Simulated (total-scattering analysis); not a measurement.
# Nearest neighbours in liquid Ni

800 atoms of liquid Ni at 1410 K were simulated by classical molecular dynamics, EAM universal-3 functions (Foiles, Baskes and Daw, Phys. Rev. B 33, 7983 (1986)). The density is 7.85 g/cm³. All curves are averages over 8.4 ps. How it was made: 800 atoms placed at random at 7.86 g/cm³, melted at 2330 K for 8 ps, cooled at 100 K/ps. This is an undercooled liquid, since Ni melts at about 1728 K.

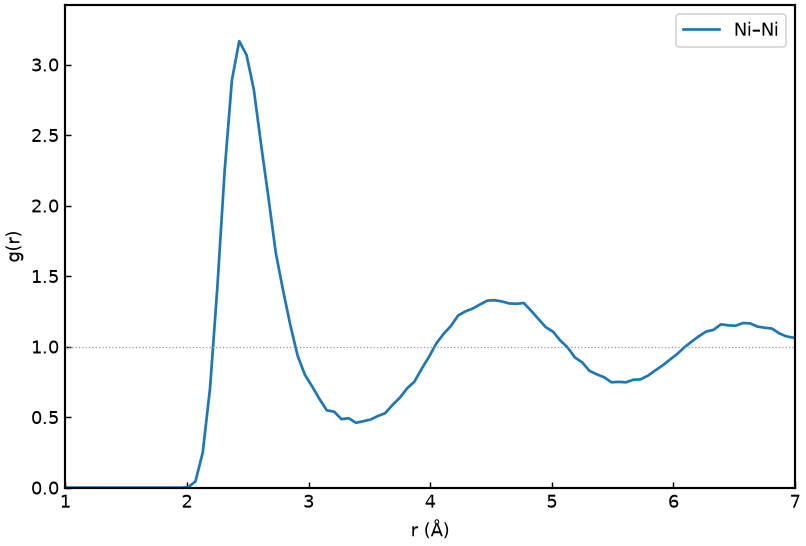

The Ni–Ni curve has its first peak at 2.44 Å and its first minimum at 3.42 Å. Counting up to there gives 13.03 Ni atoms around each Ni. g(r) doesn't fall to zero there (it stays at 0.47), so the count depends somewhat on where the shell is taken to end. Far out g(r) tends to 1, the average density: there is no long-range order.

Cost of the run (LAMMPS, dynamics of 34741 steps in all, Ni, 800 atoms): 31 s of wall time on 1 thread of Arm Neoverse V1, shared host.
